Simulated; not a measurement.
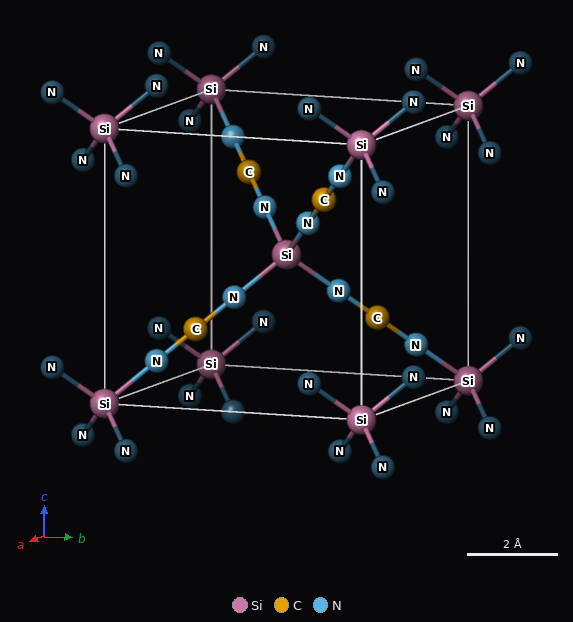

The input geometry (ball-and-stick view of the cell of the calculation, seen slightly off an axis; neighbours outside the cell are drawn fainter). Near neighbours in the crystal (not all of them lie inside the picture): Si has 4 N at 1.54 Å; C has 2 N at 1.14 Å; N has 1 C at 1.14 Å and 1 Si at 1.54 Å.

# Run report: SiC2N4, field-gradient calculation (part 1 of 2)

- system: SiC2N4 (Pn-3m, 14 atoms in the cell)
- method: DFT, r2SCAN, plane-wave PAW, default files, scalar-relativistic, frozen cores, no spin polarisation

It belongs to a series of runs on one base structure; here: functional r2SCAN at the relaxed positions. Figures and captions count atoms from 1; the log counts them from 0 in places.

Log:
```
Engine: dft, x86_64-unknown-linux-gnu
Pseudopotentials: kind: paw
Pseudopotential: Si, paw, valence charge 4, recommended cutoff 500 eV (meta_gga), Si.paw
Pseudopotential: C, paw, valence charge 4, recommended cutoff 500 eV (meta_gga), C.paw
Pseudopotential: N, paw, valence charge 5, recommended cutoff 500 eV (meta_gga), N.paw
Functional definition: r2SCAN
  parameter k0 = 0.174
  parameter k1 = 0.065
  parameter a1 = 4.9479
  exchange = r2scan_x(k0 = k0, k1 = k1, a1 = a1)
  correlation = r2scan_c
Crystal: 14 atoms, lattice volume = 237.004 Å³
Basis set: ecut = 500 eV, 6031 PW (Γ), exchange–correlation on 192×192×192 points (64 copies of the dense FFT grid, shifted against one another)
Bands: 46, of which v1, the nominal top of the filled ones, is band 32 counted from 1 (31 counted from 0)
Symmetry: 48 space group operations
Space group: Pn-3m (ITA 224), of the structure as read, at distance tolerance 6.2e-5 Å
k-points: 10 of 125
Non-local potential: Si, projectors of the file, l = 0: 2, l = 1: 2, l = 2: 2
Non-local potential: C, projectors of the file, l = 0: 2, l = 1: 2, l = 2: 1
Non-local potential: N, projectors of the file, l = 0: 2, l = 1: 2, l = 2: 1
PAW form: soft (Blöchl's): semilocal exchange-correlation on the pseudo side does not see the compensation charge
PAW frozen core: Si, as the file was generated: the input asks for it (`frozen_core: stored`)
PAW frozen core: C, as the file was generated: the input asks for it (`frozen_core: stored`)
PAW frozen core: N, as the file was generated: the input asks for it (`frozen_core: stored`)
PAW one-centre angular grid: Si, 302 points (default); XC on 160 Gauss nodes
PAW one-centre angular grid: C, 302 points (default); XC on 239 of its mesh's 2573 points in the sphere
PAW one-centre angular grid: N, 302 points (default); XC on 160 Gauss nodes
Initial density: superposition of atomic densities (neutral atoms: chi_scale 0, normalization atom), corrected by the library's trained network
Initial wavefunctions: pseudopotential atomic-orbital guess
Functional: x = r2scan, c = r2scan; τ floored in thin density (d = 2e-4 eV/Å³)
SCF iter   1: F=—  HF=-5360.928927 eV  |F-HF|=—  |Δ(HF+E_count)|=         —  Δρ=9.23e-3  dr2=1.94e-1  dr2_τ=3.92e0  ethr=1.77e-3  ⟨swp⟩=8.3  Hψ=2526  notcnv=0  defer=13
preconditioner: auto → Resta (q_TF=auto, 2.193 Å⁻¹)  ε∞=2.4  [insulator: Δε(μ)=4.634 eV  Ē_g=16.229 eV  σ=0.020 eV  W_gap=1.00  n_scr=32 (ndim 8)  ℏωp=19.3 eV  f_vac=0.359  D(μ)=0.00/eV (n_scr^D=0)  ε∞_Penn≈2.4]
SCF iter   2: F=—  HF=-5361.139121 eV  |F-HF|=—  |Δ(HF+E_count)|=   2.10e-1  Δρ=3.82e-3  dr2=1.33e-2  dr2_τ=6.79e-3  ethr=3.03e-4  ⟨swp⟩=3.0  Hψ=971  notcnv=0  defer=78
SCF iter   3: F=—  HF=-5361.141095 eV  |F-HF|=—  |Δ(HF+E_count)|=   1.97e-3  Δρ=1.56e-3  dr2=2.47e-3  dr2_τ=3.60e-4  ethr=2.08e-5  ⟨swp⟩=3.0  Hψ=717  notcnv=0  defer=78
SCF iter   4: F=—  HF=-5361.142015 eV  |F-HF|=—  |Δ(HF+E_count)|=   9.20e-4  Δρ=1.78e-4  dr2=5.25e-5  dr2_τ=1.20e-5  ethr=3.86e-6  ⟨swp⟩=2.9  Hψ=751  notcnv=0  defer=78
SCF iter   5: F=—  HF=-5361.141997 eV  |F-HF|=—  |Δ(HF+E_count)|=   1.76e-5  Δρ=4.93e-5  dr2=5.83e-6  dr2_τ=3.04e-7  ethr=8.21e-8  ⟨swp⟩=2.1  Hψ=642  notcnv=0  defer=78
SCF iter   6: F=—  HF=-5361.142011 eV  |F-HF|=—  |Δ(HF+E_count)|=   1.34e-5  Δρ=9.55e-6  dr2=1.39e-7  dr2_τ=1.16e-8  ethr=9.11e-9  ⟨swp⟩=2.0  Hψ=702  notcnv=0  defer=78
SCF iter   7: F=-5361.142011 eV  HF=-5361.142011 eV  |F-HF|=8.16e-9  |Δ(HF+E_count)|=   2.87e-7  Δρ=9.00e-7  dr2=2.59e-9  dr2_τ=1.11e-10  ethr=1.56e-10  ⟨swp⟩=18.7  Hψ=4148  notcnv=0
SCF 1 converged in 7 iterations: F = -5361.142011 eV  dr2 = 2.59e-9
  greatest PAW one-centre occupation: 0.840 electrons in one spin orbital (limit 2), on the N atom at site 10 (counted from 0), in its partial waves of l = 0
SCF converged after 7 iterations
Free energy (F): -5361.142011 eV
Harris-Foulkes:  -5361.142011 eV  (|F-HF|=8.16e-9)
Internal energy: -5361.142011 eV  (E = F + TS)
E sigma→0 (E₀):  -5361.142011 eV
Fermi energy:    2.720032 eV
--- Per-component energies (eV) ---
  E_band       = -544.663769
  E_kinetic    = 1577.938265
  E_local      = -4950.621562  (includes V_loc(G=0)·N_el)
  E_nonlocal   = 552.323367
  E_hartree    = 1739.440919
  E_xc         = -776.690505
  E_vxc        = -1055.766447  (∫ρ·V_xc dr)
  E_paw        = -2493.031611  (= ΣΔE_a)
  E_vpaw       = -212.505219  (= ΣTr[D̂ρ^β])
  E_aug_tail   = 0.000207  (compensation charges beyond the density's cutoff)
  E_vtau       = 65.085596  (kinetic-family band-sum trace: ∫τ·v_τ [+ j·A + Jᵃ·Aᵃ] dr)
  E_ewald      = -1010.501091
  E_smearing   = -0.000000  (= −TS)
  E_closure    = 0.000000  (closes the sum)
  Σ components = -5361.142011   (vs F -5361.142011, Δ=0.00e0)
--- Forces (eV/Å), atoms counted from 1 ---
  atom   1  Si     0.00000000     0.00000000    -0.00000000
  atom   2  Si     0.00000000     0.00000000     0.00000000
  atom   3  C      0.00000000    -0.00000000     0.00000000
  atom   4  C      0.00000000    -0.00000000    -0.00000000
  atom   5  C      0.00000000     0.00000000    -0.00000000
  atom   6  C      0.00000000    -0.00000000     0.00000000
  atom   7  N     -0.27370065    -0.27370065    -0.27370065
  atom   8  N      0.27370065    -0.27370065    -0.27370065
  atom   9  N      0.27370065     0.27370065    -0.27370065
  atom  10  N     -0.27370065     0.27370065    -0.27370065
  atom  11  N     -0.27370065     0.27370065     0.27370065
  atom  12  N      0.27370065     0.27370065     0.27370065
  atom  13  N      0.27370065    -0.27370065     0.27370065
  atom  14  N     -0.27370065    -0.27370065     0.27370065
  max |Σ_I F_I| component: 1.67e-16 eV/Å
--- Stress (GPa, compression-positive) ---
       34.888734      -0.000000       0.000000
        0.000000      34.888734       0.000000
        0.000000       0.000000      34.888734
  P = ⅓ Tr σ = 34.8887 GPa (348.887 kbar)
--- PAW observables at the nuclei: V_zz in 10²¹ V/m², potentials from the cell's mean, atoms counted from 1 ---
  atom   1  Si V_zz =    -0.000000   η = 0.0000   by run symmetry: forbidden
            electrostatic potential = -1353.381426 V   contact ρ = none
  atom   2  Si V_zz =    -0.000000   η = 0.0000   by run symmetry: forbidden
            electrostatic potential = -1353.381426 V   contact ρ = none
  atom   3  C  V_zz =    -3.495073   η = 0.0000   by run symmetry: allowed
            electrostatic potential = -406.896242 V   contact ρ = none
  atom   4  C  V_zz =    -3.495073   η = 0.0000   by run symmetry: allowed
            electrostatic potential = -406.896242 V   contact ρ = none
  atom   5  C  V_zz =    -3.495073   η = 0.0000   by run symmetry: allowed
            electrostatic potential = -406.896242 V   contact ρ = none
  atom   6  C  V_zz =    -3.495073   η = 0.0000   by run symmetry: allowed
            electrostatic potential = -406.896242 V   contact ρ = none
  atom   7  N  V_zz =    +2.697860   η = 0.0000   by run symmetry: allowed   C_q = +1.3334 MHz
            electrostatic potential = -508.342129 V   contact ρ = none
  atom   8  N  V_zz =    +2.697860   η = 0.0000   by run symmetry: allowed   C_q = +1.3334 MHz
            electrostatic potential = -508.342129 V   contact ρ = none
  atom   9  N  V_zz =    +2.697860   η = 0.0000   by run symmetry: allowed   C_q = +1.3334 MHz
            electrostatic potential = -508.342129 V   contact ρ = none
  atom  10  N  V_zz =    +2.697860   η = 0.0000   by run symmetry: allowed   C_q = +1.3334 MHz
            electrostatic potential = -508.342129 V   contact ρ = none
  atom  11  N  V_zz =    +2.697860   η = 0.0000   by run symmetry: allowed   C_q = +1.3334 MHz
            electrostatic potential = -508.342129 V   contact ρ = none
  atom  12  N  V_zz =    +2.697860   η = 0.0000   by run symmetry: allowed   C_q = +1.3334 MHz
            electrostatic potential = -508.342129 V   contact ρ = none
  atom  13  N  V_zz =    +2.697860   η = 0.0000   by run symmetry: allowed   C_q = +1.3334 MHz
            electrostatic potential = -508.342129 V   contact ρ = none
  atom  14  N  V_zz =    +2.697860   η = 0.0000   by run symmetry: allowed   C_q = +1.3334 MHz
            electrostatic potential = -508.342129 V   contact ρ = none
--- Band table (eV; the first three rows and the last of 10) ---
  k-point 0: bands = ["-20.0542", "-19.4378", "-19.4378", "-19.4378", "-18.5425", "-17.4753", "-17.4753", "-17.4753", "-12.5528", "-11.2483", "-8.7403", "-8.7403", "-8.7403", "-7.9335", "-7.9335", "-7.9335", "-5.6405", "-5.6405", "-5.0832", "-5.0832", "-5.0832", "-4.6976", "-4.6976", "-4.6976", "-1.9081", "-1.9081", "-1.9081", "-1.8177", "-1.8177", "0.3790", "0.3790", "0.3790", "5.0172", "5.8128", "5.8128", "5.8128", "6.7083", "6.7083", "8.7887", "8.7887", "8.7887", "9.3474", "9.3474", "9.5955", "9.5955", "9.5955"]
  k-point 1: bands = ["-20.0153", "-19.5393", "-19.4376", "-19.4376", "-18.4042", "-17.5651", "-17.4754", "-17.4754", "-12.4399", "-11.3979", "-8.7582", "-8.7582", "-8.6292", "-7.9888", "-7.9048", "-7.9048", "-5.5973", "-5.5738", "-5.1471", "-5.0841", "-5.0841", "-4.8263", "-4.7498", "-4.7498", "-1.8864", "-1.8114", "-1.7415", "-1.7415", "-1.5968", "0.1517", "0.1926", "0.1926", "5.2209", "5.8788", "6.0483", "6.0483", "6.5707", "6.9958", "7.9310", "8.8187", "8.8187", "9.2981", "9.3651", "9.3651", "9.4281", "9.7940"]
  k-point 2: bands = ["-19.9026", "-19.7309", "-19.4374", "-19.4374", "-18.1111", "-17.8016", "-17.4755", "-17.4755", "-12.1404", "-11.7497", "-8.7851", "-8.7851", "-8.3865", "-8.1486", "-7.8599", "-7.8599", "-5.4746", "-5.3835", "-5.3031", "-5.1062", "-5.0851", "-5.0851", "-4.8303", "-4.8303", "-1.8413", "-1.8116", "-1.3995", "-1.3995", "-1.0556", "-0.4034", "-0.1799", "-0.1799", "5.7655", "6.1207", "6.2483", "6.5221", "6.5221", "6.8479", "7.7129", "8.5122", "8.5122", "8.5747", "9.3376", "9.3376", "9.6711", "10.0666"]
  k-point 9: bands = ["-20.0019", "-19.5220", "-19.4456", "-19.4456", "-18.4456", "-17.5399", "-17.4748", "-17.4748", "-12.4670", "-11.3605", "-8.7458", "-8.7458", "-8.6711", "-7.9745", "-7.9481", "-7.9481", "-5.3855", "-5.3855", "-5.3111", "-5.2922", "-5.2922", "-4.7139", "-4.7139", "-4.6303", "-1.8224", "-1.8224", "-1.7774", "-1.6083", "-1.6083", "0.1182", "0.1182", "0.3469", "5.6260", "5.8464", "5.8464", "6.8459", "6.8459", "7.1152", "7.6679", "7.6679", "8.3469", "8.5453", "8.5453", "9.2469", "9.2469", "9.4626"]
--- Löwdin populations: 14 sites ---
  site symbol       q [e]
     0     Si      2.2620
     1     Si      2.2620
     2      C      3.4960
     3      C      3.4960
     4      C      3.4960
     5      C      3.4960
     6      N      5.5562
     7      N      5.5562
     8      N      5.5562
     9      N      5.5562
    10      N      5.5562
    11      N      5.5562
    12      N      5.5562
    13      N      5.5562
  spilling = 0.016288 (of n_electrons = 64.000000)
```

File populations.tsv:
```
# site	symbol	l	j	q
# orbitals = lowdin
# n_electrons = 64.000000
# spilling = 0.016288
0	Si	0_3S	-	0.649347
0	Si	1_3P	-	1.612676
1	Si	0_3S	-	0.649347
1	Si	1_3P	-	1.612676
2	C	0_2S	-	0.770388
2	C	1_2P	-	2.725660
3	C	0_2S	-	0.770388
3	C	1_2P	-	2.725660
4	C	0_2S	-	0.770388
4	C	1_2P	-	2.725660
5	C	0_2S	-	0.770388
5	C	1_2P	-	2.725660
6	N	0_2S	-	1.208281
6	N	1_2P	-	4.347888
7	N	0_2S	-	1.208281
7	N	1_2P	-	4.347888
8	N	0_2S	-	1.208281
8	N	1_2P	-	4.347888
9	N	0_2S	-	1.208281
9	N	1_2P	-	4.347888
10	N	0_2S	-	1.208281
10	N	1_2P	-	4.347888
11	N	0_2S	-	1.208281
11	N	1_2P	-	4.347888
12	N	0_2S	-	1.208281
12	N	1_2P	-	4.347888
13	N	0_2S	-	1.208281
13	N	1_2P	-	4.347888
```

File rho_z.tsv:
```
# z_ang	rho[e/angstrom^3]
# format = dft-planar-average/11
# lattice	6.188500000	0.000000000	0.000000000
# lattice	0.000000000	6.188500000	0.000000000
# lattice	0.000000000	0.000000000	6.188500000
# sites	14
# site	14	0.000000000	0.000000000	0.000000000
# site	14	3.094250000	3.094250000	3.094250000
# site	6	4.641375000	4.641375000	4.641375000
# site	6	4.641375000	1.547125000	1.547125000
# site	6	1.547125000	1.547125000	4.641375000
# site	6	1.547125000	4.641375000	1.547125000
# site	7	5.301808408	5.301808408	5.301808408
# site	7	3.980941592	2.207558408	2.207558408
# site	7	0.886691592	0.886691592	5.301808408
# site	7	2.207558408	3.980941592	2.207558408
# site	7	5.301808408	0.886691592	0.886691592
# site	7	3.980941592	3.980941592	3.980941592
# site	7	0.886691592	5.301808408	0.886691592
# site	7	2.207558408	2.207558408	3.980941592
0.000000	1.082326e-1
0.128927	1.172457e-1
0.257854	1.439767e-1
0.386781	1.871271e-1
0.515708	2.400530e-1
0.644635	2.894292e-1
0.773563	3.255374e-1
0.902490	3.484658e-1
1.031417	3.595922e-1
1.160344	3.563189e-1
1.289271	3.400032e-1
1.418198	3.216372e-1
1.547125	3.138904e-1
1.676052	3.216372e-1
1.804979	3.400032e-1
1.933906	3.563189e-1
2.062833	3.595922e-1
2.191760	3.484658e-1
2.320688	3.255374e-1
2.449615	2.894292e-1
2.578542	2.400530e-1
```

Cost: the run behind this (14 atoms in its input) needed 12 s of wall time on one thread of Intel Xeon 6975P-C (Granite Rapids), with a peak memory of 0.99 GiB. Launch command: `dft run input.yaml --threads 1 --pin off --max-ram 3072MiB --backend cpu --events-out ev --progress --plain --runs-dir out`. The host was shared with other jobs. The program was a development build.
